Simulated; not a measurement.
## C$_{6}$H: single-point calculation

The run: single-point calculation of C$_{6}$H (slab, 14 atoms in the cell). Method and program: DFT PBE, scalar-relativistic, plane waves, PAW, PAW set soft_1, no spin polarisation.

The structure derives from a Materials Project entry. Figures and captions count atoms from 1; the log counts them from 0 in places.

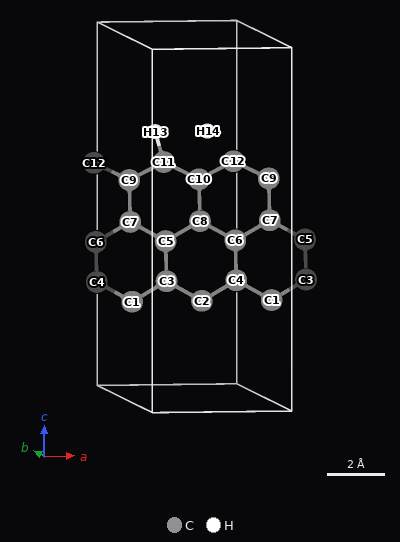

**Figure 1.** The structure as given in the input (ball-and-stick view of the cell of the calculation, with the vacuum cut short, seen slightly off an axis; neighbours outside the cell are drawn fainter; atoms are numbered from 1 in the order of the input). An atom can appear more than once, as a periodic image.

**The input**
```yaml
crystal:
  lattice:
    - [4.9326910638, 0.0, 0.0]
    - [-1.233172766, 8.7858796651, 0.0]
    - [0.0, 0.0, 22.7907133841]
  atoms:
    - { symbol: C, position: [0.0197005045, 0.0788020181, 0.1755100831] }
    - { symbol: C, position: [0.5197005045, 0.0788020181, 0.1755100831] }
    - { symbol: C, position: [0.2746256306, 0.0985025226, 0.2058124647] }
    - { symbol: C, position: [0.7746256306, 0.0985025226, 0.2058124647] }
    - { symbol: C, position: [0.2844758829, 0.1379035317, 0.2664172279] }
    - { symbol: C, position: [0.7844758829, 0.1379035317, 0.2664172279] }
    - { symbol: C, position: [0.0392967069, 0.1571967486, 0.2959398808] }
    - { symbol: C, position: [0.5392967069, 0.1571967486, 0.2959398808] }
    - { symbol: C, position: [0.0496769807, 0.1987213712, 0.3592739175] }
    - { symbol: C, position: [0.5496769807, 0.1987213712, 0.3592739175] }
    - { symbol: C, position: [0.3040736564, 0.2163109051, 0.3857147091] }
    - { symbol: C, position: [0.8040736564, 0.2163109051, 0.3857147091] }
    - { symbol: H, position: [0.2394522693, 1.2075161382, 0.4335412068] }
    - { symbol: H, position: [0.6142983678, 1.2075161382, 0.4335412068] }
basis:
  ecutwfc: 420
kpoints:
  mp_grid: { grid: [6, 3, 1] }
hamiltonian:
  xc: pbe
  pseudopotentials: { kind: paw, paw: { folder: soft_1 } }
scf:
  occupations: { method: gaussian, width: 0.1 }
output:
  forces: true
  eigenvalues: true
  write_density: true
  write_potential: true
  elf: true
  volumetric_format: npy
efield:
  axis: 3
  dipole_correction: true
  ramp_width: 0.04
```

Machine: 1 thread of Arm Neoverse V2, 24 GiB of memory available, shared host.

Run as:
```bash
dft run input.yaml --threads 1 --pin off --max-ram 3072MiB --backend cpu --events-out ev --progress --plain --runs-dir out
```

**Log**
```
Engine: dft, aarch64-unknown-linux-gnu
Pseudopotentials: kind: paw
Pseudopotential: C, paw, valence charge 4, recommended cutoff 420 eV (normal), [file]
Pseudopotential: H, paw, valence charge 1, recommended cutoff 420 eV (normal), [file]
Functional definition: PBE
  parameter kappa = 0.804
  parameter beta = 0.06672455060314922
  exchange = pbe_x(kappa = kappa, mu = beta*pi^2/3)
  correlation = pbe_c(beta = beta)
Crystal: 14 atoms, lattice volume = 987.705 Å³
Basis set: ecut = 420 eV, 19263 PW (Γ), exchange–correlation on 72×120×320 points (8 copies of the dense FFT grid, shifted against one another)
Bands: 39, of which v1, the nominal top of the filled ones, is band 25 counted from 1 (24 counted from 0)
Symmetry: 1 space group operations
Space group: P1 (ITA 1), of the structure as read, at distance tolerance 1.0e-4 Å
k-points: 10 of 18 (time reversal used)
Non-local potential: C, projectors of the file, l = 0: 2, l = 1: 2, l = 2: 1
Non-local potential: H, projectors of the file, l = 0: 2, l = 1: 1
PAW form: soft (Blöchl's): semilocal exchange-correlation on the pseudo side does not see the compensation charge
PAW one-centre angular grid: C, 110 points (default); XC on 64 Gauss nodes
PAW one-centre angular grid: H, 110 points (default); XC on 64 Gauss nodes
Initial density: superposition of atomic densities (neutral atoms: chi_scale 0, normalization atom)
Initial wavefunctions: pseudopotential atomic-orbital guess
Functional: x = pbe(κ = 0.804, μ = 0.2195149727645171), c = pbe(β = 0.06672455060314922)
SCF iter   1: F=—  HF=-3040.344616 eV  |F-HF|=—  |Δ(HF+E_count)|=         —  Δρ=4.38e-2  dr2=2.00e1  ethr=3.10e-3  p=-0.000 e·Å  D=-8.42e-8 V/Å  ΔV_dip=0.00 eV  dr2_dipole=6.82e-1  V_vac-E_F(+/−)=8.65/8.65 eV  ⟨swp⟩=8.4  Hψ=2247  notcnv=0  defer=49
efield: sawtooth ramp at fractional position 0.7845 (placed from the atoms, in the widest stretch of the axis that holds none; the zero of the levels goes with the place), width 0.0400; the density the first Hamiltonian is built on has a dipole p = -0.000 e·Å; the dipole correction subtracts the counter field D = -8.42e-8 V/Å, which shifts the + side's vacuum level by +0.00 eV against the − side's; the planar-averaged density in the ramp window peaks in size at 8.9e-7 e/Å³
preconditioner: auto → LDOS  [metal: Δε(μ)=0.023 eV  Ē_g=13.617 eV  σ=0.100 eV  W_gap=0.13  n_scr=86 (ndim 8)  ℏωp=8.0 eV  f_vac=0.784  D(μ)=10.75/eV (n_scr^D=40)  β→1.0]
SCF iter   2: F=—  HF=-3035.540619 eV  |F-HF|=—  |Δ(HF+E_count)|=    4.80e0  Δρ=2.27e-2  dr2=1.70e1  ethr=3.10e-3  p=1.642 e·Å  D=3.01e-1 V/Å  ΔV_dip=-6.86 eV  dr2_dipole=6.03e0  V_vac-E_F(+/−)=0.49/7.35 eV  ⟨swp⟩=11.6  Hψ=1970  notcnv=0  defer=56
SCF iter   3: F=—  HF=-3032.973360 eV  |F-HF|=—  |Δ(HF+E_count)|=    2.57e0  Δρ=8.73e-3  dr2=3.33e0  ethr=3.10e-3  p=0.755 e·Å  D=1.38e-1 V/Å  ΔV_dip=-3.15 eV  dr2_dipole=7.28e-1  V_vac-E_F(+/−)=4.12/7.27 eV  ⟨swp⟩=7.2  Hψ=1102  notcnv=0  defer=47
SCF iter   4: F=—  HF=-3033.620998 eV  |F-HF|=—  |Δ(HF+E_count)|=   6.48e-1  Δρ=1.32e-2  dr2=5.85e0  ethr=3.10e-3  p=0.753 e·Å  D=1.38e-1 V/Å  ΔV_dip=-3.14 eV  dr2_dipole=3.79e-1  V_vac-E_F(+/−)=3.35/6.49 eV  ⟨swp⟩=5.8  Hψ=746  notcnv=0  defer=57
SCF iter   5: F=—  HF=-3032.900301 eV  |F-HF|=—  |Δ(HF+E_count)|=   7.21e-1  Δρ=8.12e-3  dr2=2.43e0  ethr=3.10e-3  p=0.681 e·Å  D=1.25e-1 V/Å  ΔV_dip=-2.84 eV  dr2_dipole=2.31e-1  V_vac-E_F(+/−)=3.61/6.45 eV  ⟨swp⟩=3.5  Hψ=658  notcnv=0  defer=72
SCF iter   6: F=—  HF=-3032.838421 eV  |F-HF|=—  |Δ(HF+E_count)|=   6.19e-2  Δρ=7.07e-3  dr2=2.09e0  ethr=3.10e-3  p=0.604 e·Å  D=1.11e-1 V/Å  ΔV_dip=-2.52 eV  dr2_dipole=4.91e-1  V_vac-E_F(+/−)=3.95/6.47 eV  ⟨swp⟩=2.8  Hψ=442  notcnv=0  defer=77
SCF iter   7: F=—  HF=-3032.786299 eV  |F-HF|=—  |Δ(HF+E_count)|=   5.21e-2  Δρ=4.44e-3  dr2=8.54e-1  ethr=3.10e-3  p=0.527 e·Å  D=9.65e-2 V/Å  ΔV_dip=-2.20 eV  dr2_dipole=2.02e-1  V_vac-E_F(+/−)=4.06/6.26 eV  ⟨swp⟩=3.2  Hψ=492  notcnv=0  defer=62
SCF iter   8: F=—  HF=-3032.757325 eV  |F-HF|=—  |Δ(HF+E_count)|=   2.90e-2  Δρ=1.35e-3  dr2=3.30e-2  ethr=1.71e-3  p=0.428 e·Å  D=7.85e-2 V/Å  ΔV_dip=-1.79 eV  dr2_dipole=1.89e-3  V_vac-E_F(+/−)=4.22/6.01 eV  ⟨swp⟩=3.2  Hψ=406  notcnv=0  defer=58
SCF iter   9: F=—  HF=-3032.756726 eV  |F-HF|=—  |Δ(HF+E_count)|=   5.98e-4  Δρ=1.45e-3  dr2=7.98e-2  ethr=6.59e-5  p=0.403 e·Å  D=7.39e-2 V/Å  ΔV_dip=-1.68 eV  dr2_dipole=1.55e-2  V_vac-E_F(+/−)=4.32/6.00 eV  ⟨swp⟩=2.9  Hψ=660  notcnv=0  defer=59
SCF iter  10: F=—  HF=-3032.754972 eV  |F-HF|=—  |Δ(HF+E_count)|=   1.75e-3  Δρ=3.12e-4  dr2=1.02e-3  ethr=6.59e-5  p=0.394 e·Å  D=7.21e-2 V/Å  ΔV_dip=-1.64 eV  dr2_dipole=5.46e-6  V_vac-E_F(+/−)=4.34/5.98 eV  ⟨swp⟩=1.4  Hψ=347  notcnv=0  defer=59
SCF iter  11: F=—  HF=-3032.755008 eV  |F-HF|=—  |Δ(HF+E_count)|=   3.58e-5  Δρ=2.80e-4  dr2=2.21e-3  ethr=2.04e-6  p=0.396 e·Å  D=7.25e-2 V/Å  ΔV_dip=-1.65 eV  dr2_dipole=3.32e-4  V_vac-E_F(+/−)=4.34/6.00 eV  ⟨swp⟩=2.2  Hψ=533  notcnv=0  defer=59
SCF iter  12: F=—  HF=-3032.755035 eV  |F-HF|=—  |Δ(HF+E_count)|=   2.77e-5  Δρ=2.38e-4  dr2=2.18e-3  ethr=2.04e-6  p=0.396 e·Å  D=7.26e-2 V/Å  ΔV_dip=-1.66 eV  dr2_dipole=3.89e-4  V_vac-E_F(+/−)=4.35/6.00 eV  ⟨swp⟩=1.0  Hψ=331  notcnv=0  defer=59
SCF iter  13: F=—  HF=-3032.755001 eV  |F-HF|=—  |Δ(HF+E_count)|=   3.39e-5  Δρ=3.17e-5  dr2=1.72e-5  ethr=2.04e-6  p=0.396 e·Å  D=7.26e-2 V/Å  ΔV_dip=-1.65 eV  dr2_dipole=9.23e-10  V_vac-E_F(+/−)=4.35/6.01 eV  ⟨swp⟩=1.0  Hψ=331  notcnv=0  defer=59
SCF iter  14: F=—  HF=-3032.755031 eV  |F-HF|=—  |Δ(HF+E_count)|=   2.92e-5  Δρ=1.42e-5  dr2=3.47e-6  ethr=3.44e-8  p=0.397 e·Å  D=7.27e-2 V/Å  ΔV_dip=-1.66 eV  dr2_dipole=2.76e-7  V_vac-E_F(+/−)=4.35/6.01 eV  ⟨swp⟩=2.1  Hψ=500  notcnv=0  defer=59
SCF iter  15: F=—  HF=-3032.755032 eV  |F-HF|=—  |Δ(HF+E_count)|=   9.31e-7  Δρ=7.28e-6  dr2=7.86e-7  ethr=6.94e-9  p=0.397 e·Å  D=7.27e-2 V/Å  ΔV_dip=-1.66 eV  dr2_dipole=3.80e-10  V_vac-E_F(+/−)=4.35/6.01 eV  ⟨swp⟩=2.0  Hψ=515  notcnv=0  defer=59
SCF iter  16: F=—  HF=-3032.755032 eV  |F-HF|=—  |Δ(HF+E_count)|=   2.39e-7  Δρ=5.28e-6  dr2=4.16e-7  ethr=1.57e-9  p=0.397 e·Å  D=7.27e-2 V/Å  ΔV_dip=-1.66 eV  dr2_dipole=6.41e-10  V_vac-E_F(+/−)=4.35/6.01 eV  ⟨swp⟩=1.0  Hψ=331  notcnv=0  defer=59
SCF iter  17: F=—  HF=-3032.755032 eV  |F-HF|=—  |Δ(HF+E_count)|=   2.39e-7  Δρ=3.07e-6  dr2=1.90e-7  ethr=8.32e-10  p=0.397 e·Å  D=7.27e-2 V/Å  ΔV_dip=-1.66 eV  dr2_dipole=1.56e-8  V_vac-E_F(+/−)=4.35/6.01 eV  ⟨swp⟩=2.5  Hψ=512  notcnv=0  defer=59
SCF iter  18: F=-3032.755032 eV  HF=-3032.755032 eV  |F-HF|=6.80e-8  |Δ(HF+E_count)|=   1.20e-7  Δρ=1.04e-6  dr2=2.36e-8  ethr=2.00e-10  p=0.397 e·Å  D=7.27e-2 V/Å  ΔV_dip=-1.66 eV  dr2_dipole=1.55e-9  V_vac-E_F(+/−)=4.35/6.01 eV  ⟨swp⟩=35.3  Hψ=4700  notcnv=0
SCF 1 converged in 18 iterations: F = -3032.755032 eV  dr2 = 2.36e-8
  greatest PAW one-centre occupation: 0.699 electrons in one spin orbital (limit 2), on the C atom at site 0 (counted from 0), in its partial waves of l = 0
```

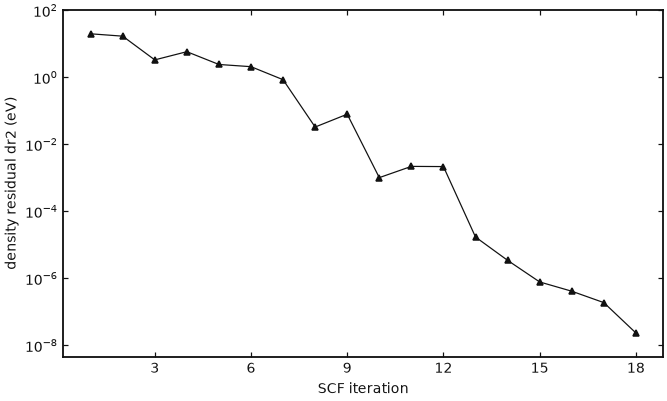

**Figure 2.** Convergence of the self-consistent field: density residual dr2 against the SCF iteration. The residual falls unevenly and jumps up by a factor of two or more 2 times on the way down.

```
WARN: The output density's exchange-correlation potential varies sharply where the density is thin. Do not read a vacuum level from v_tot or v_xc, or from such a field of the output density. On a cell that repeats whose density bears no net charge and no dipole along the vacuum's axis use v_es (v_loc + v_h of the components); under efield.dipole_correction with no amplitude use v_es + v_field, which holds any external_charges[].barrier, or the levels of the report's work_function block, which leave it out; under a non-zero efield.amplitude the vacuum is tilted and has no level; on a cell that repeats and bears such a dipole with no correction it is tilted too, and efield.dipole_correction with no amplitude gives each side of its ramp a level where efield: is served; in a cell that repeats whose density bears a net charge (total_charge, or a fill off its count) it is curved and has none; of a slab under crystal.periodic whose density bears no net charge use v_es, which has a level on each side, short of where the two are joined; of another it falls or rises all the way out and has none; of a slab beside external_charges read slab_vacuum_level instead, which it has where they leave it neutral. The grid or the basis barely resolves most such structure, and the values can differ between equally converged runs; as a rule a tighter scf.convergence.dr2_threshold does not remove it. Where the density itself ripples (under the LDA too) a higher basis.ecutwfc lessens it. The files hold the spikes' plane waves up to the density's cutoff. Files: v_tot_of_output_density and the like, and their columns of v_z.tsv (output.write_potential); v_xc_of_output_density and the like, and their columns of v_comp_z.tsv (output.write_potential_components). Measured: with its Gaussian average of σ = 0.25 Å subtracted twice, the exchange-correlation potential is over 0.1 eV at 1820 of the grid points where the equally averaged density (valence and model cores) is under 1e-3 e/Å³, and 0.603 eV at the most among them, at an averaged density of 4.6e-6 e/Å³. The input density's (outcome.potential() and, of a run that writes arrays, v_tot and v_xc) is over 0.1 eV, so measured, at 1805 points of its own thin density, 0.602 eV at the most. See output.write_potential in the manual, Limitations
SCF converged after 18 iterations
Free energy (F): -3032.755032 eV
Harris-Foulkes:  -3032.755032 eV  (|F-HF|=6.80e-8)
Internal energy: -3032.691547 eV  (E = F + TS)
E sigma→0 (E₀):  -3032.723290 eV
Entropy (-TS):   -0.063485 eV (-4.535 meV/atom)
Fermi energy:    -3.794759 eV
Dipole field:    D = 0.072651 V/Å  (p = 0.396558 e·Å, saw-weighted, corrected)
Work function:   Φ+ = 4.3525 eV   Φ− = 6.0083 eV
Levels:          The Fermi level and band energies are counted from a zero that moves with the ramp; work functions are not
--- Per-component energies (eV) ---
  E_band       = -600.685937
  E_kinetic    = 1069.946302
  E_local      = -16485.818951  (includes V_loc(G=0)·N_el)
  E_nonlocal   = 285.987690
  E_hartree    = 7664.095743
  E_xc         = -573.876593
  E_vxc        = -706.761140  (∫ρ·V_xc dr)
  E_paw        = -1200.758351  (= ΣΔE_a)
  E_vpaw       = -93.669767  (= ΣTr[D̂ρ^β])
  E_aug_tail   = -0.001587  (compensation charges beyond the density's cutoff)
  E_efield     = 0.014405  (sawtooth field / dipole correction)
  E_vefield    = 1.435971  (∫n·V_field dr)
  E_ewald      = 6207.719795
  E_smearing   = -0.063485  (= −TS)
  E_closure    = -0.000000  (closes the sum)
  Σ components = -3032.755032   (vs F -3032.755032, Δ=0.00e0)
--- Forces (eV/Å), atoms counted from 1 ---
  atom   1  C     -0.03738868     0.49768815     2.03611497
  atom   2  C      0.01919373     0.48780429     2.03943702
  atom   3  C     -0.00987828    -0.83060058    -3.30711784
  atom   4  C     -0.02230557    -0.81238047    -3.23643395
  atom   5  C      0.06118418     0.23526191     0.98510183
  atom   6  C     -0.03215436     0.24885148     1.01125368
  atom   7  C     -0.35735705     0.51934772     0.91755128
  atom   8  C     -0.38197422     0.48456923     0.73569005
  atom   9  C      0.06273886    -0.44981221    -2.43829027
  atom  10  C      0.31552556    -0.57169280    -4.25305853
  atom  11  C     -1.76803613    -0.70683325     2.34886817
  atom  12  C     -4.28079803    -0.44972568     4.06716680
  atom  13  H      1.72256246     0.70551846    -0.34642748
  atom  14  H      4.70870975     0.64207275    -0.55980216
  max |Σ_I F_I| component: 6.90e-5 eV/Å
--- Band table (eV; the first three rows and the last of 10) ---
  k-point 0: bands = ["-22.5510", "-21.0935", "-18.7636", "-18.4130", "-18.3471", "-16.9855", "-16.6900", "-14.9289", "-14.8577", "-14.5809", "-11.4432", "-11.2310", "-10.9176", "-10.5366", "-9.8939", "-9.1009", "-8.7565", "-8.4782", "-7.1300", "-6.9834", "-6.5155", "-5.9522", "-5.9235", "-4.1363", "-3.8539", "-3.7221", "-2.9011", "-1.6745", "-1.0159", "-0.5304", "-0.1195", "0.1262", "0.4803", "1.1262", "1.4844", "1.5541", "2.1392", "2.1862", "2.5389"]
  k-point 1: bands = ["-22.5510", "-21.0935", "-18.7636", "-18.4130", "-18.3471", "-16.9855", "-16.6900", "-14.9289", "-14.8577", "-14.5809", "-11.4432", "-11.2310", "-10.9176", "-10.5368", "-9.8939", "-9.1010", "-8.7565", "-8.4782", "-7.1301", "-6.9835", "-6.5155", "-5.9522", "-5.9235", "-4.1363", "-3.8539", "-3.7216", "-2.9011", "-1.6745", "-1.0159", "-0.5377", "-0.0125", "0.2515", "0.6351", "0.9369", "1.3363", "1.5557", "1.8882", "2.0156", "2.3405"]
  k-point 2: bands = ["-22.4299", "-20.9771", "-19.5894", "-18.6514", "-18.2696", "-16.7458", "-16.0199", "-15.4774", "-14.5821", "-13.5072", "-11.9957", "-11.2628", "-10.4556", "-10.4011", "-10.3511", "-9.2590", "-8.9630", "-8.4500", "-7.6089", "-7.1028", "-6.8528", "-6.4482", "-5.8309", "-4.0933", "-3.7505", "-3.7107", "-3.0298", "-1.3981", "-0.5552", "-0.0832", "0.1490", "0.3234", "0.6456", "1.2977", "1.5821", "1.7202", "2.3077", "2.3481", "2.6720"]
  k-point 9: bands = ["-21.4905", "-21.4461", "-20.1169", "-19.9708", "-17.8250", "-17.6892", "-14.2696", "-14.0032", "-13.1452", "-12.9511", "-12.2905", "-12.0817", "-10.7770", "-10.6010", "-10.3448", "-9.9671", "-9.2901", "-9.2468", "-8.3443", "-7.7683", "-7.5433", "-6.4414", "-5.5926", "-5.5357", "-3.8736", "-3.8709", "-1.1118", "-1.0722", "-0.2682", "1.1590", "1.4242", "1.5551", "1.8492", "2.0614", "2.2965", "2.4427", "2.7238", "2.7481", "2.8118"]
```

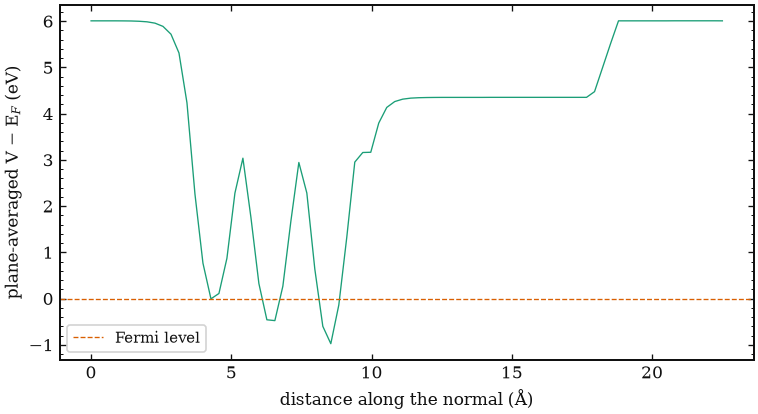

**Figure 3.** Plane average of the electrostatic potential energy of an electron across the cell, from the Fermi level. The vacuum level lies 4.35 eV above the Fermi level on the upper side and 6.01 eV on the lower.

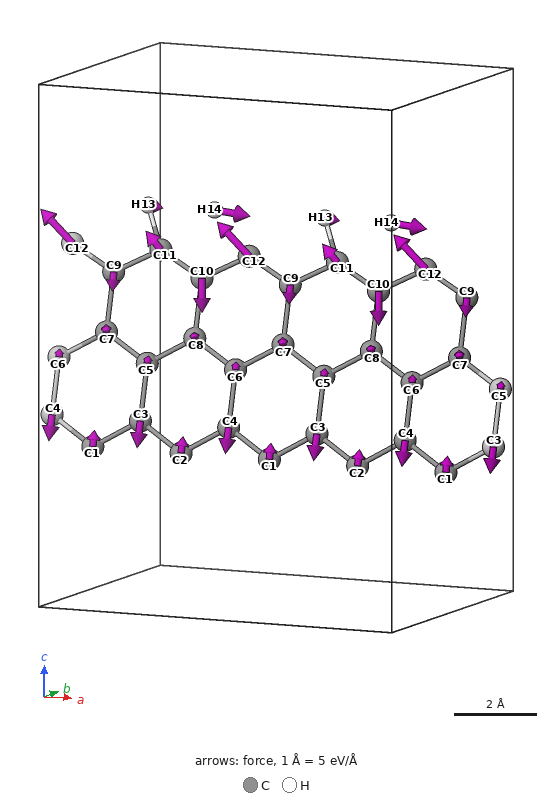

**Figure 4.** Forces on the atoms as pink arrows (ball-and-stick view of the 2 repeat of the cell, with the vacuum cut short, seen slightly off an axis; neighbours outside the cell are drawn fainter; atoms are numbered from 1 in the order of the input). The largest act on C12 (5.92 eV/Å); H14 (4.79 eV/Å); C10 (4.30 eV/Å); C3 (3.41 eV/Å), among others. The geometry is not a stationary point of this energy.

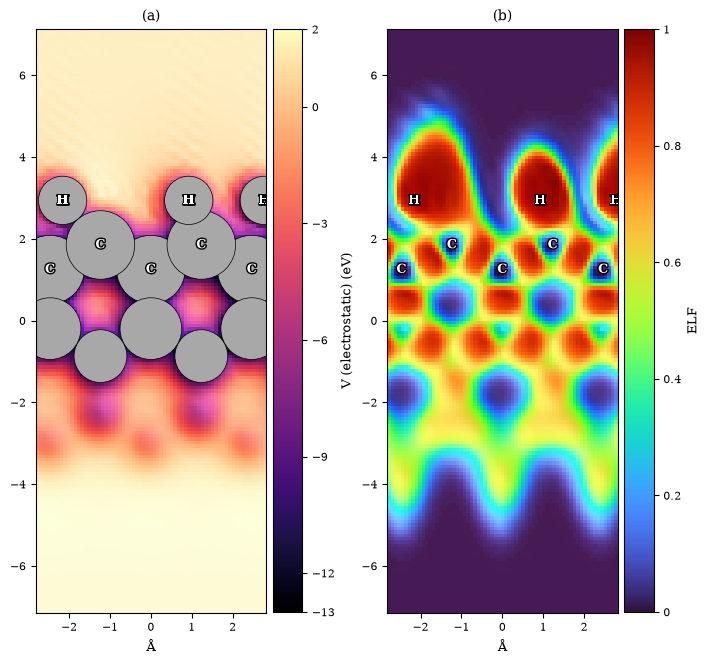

**Figure 5.** (a) electrostatic potential energy of an electron; (b) ELF on the (010) plane of the calculation cell, a cut from vacuum to vacuum. Grey discs, where drawn, cover atomic cores. The section cuts through C and H sites. C–H (1.14 Å): the ELF climbs to about 1 towards the hydrogen, as it does in any bond to H (a covalent bond by its length). C–C (1.38 Å): the ELF peaks at about 0.95 between the atoms, which marks a shared electron pair. In a PAW calculation such maps are meaningful between the atoms, not at the nuclei.

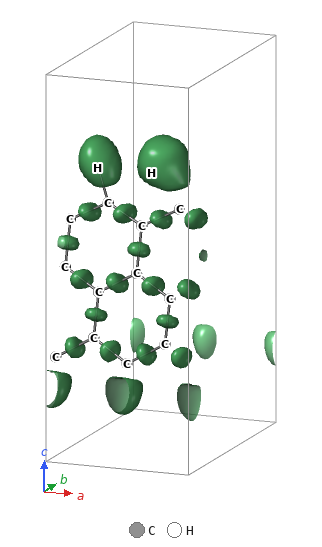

**Figure 6.** Isosurface of the electron localisation function at 0.85 (green), seen slightly off an axis. Only the valence region is drawn (cores and ρ < 0.01 e/Å³ removed). Sticks mark near contacts.

**Results in brief**

| quantity | value |
| --- | --- |
| outcome | converged |
| electrons treated | 50 |
| free energy | −3032.7550 eV |
| work function, top face | 4.35 eV |
| work function, bottom face | 6.01 eV |
| Fermi energy | −3.795 eV |
| gap on the k-point mesh | none (metallic) |
| work function (upper face) | 4.35 eV |
| largest force (length of the vector) | 5.922 eV/Å |
| wall time | 82 s |
| peak memory | 0.85 GiB |

Warnings of the run: the exchange-correlation potential is rough where the density is thin.
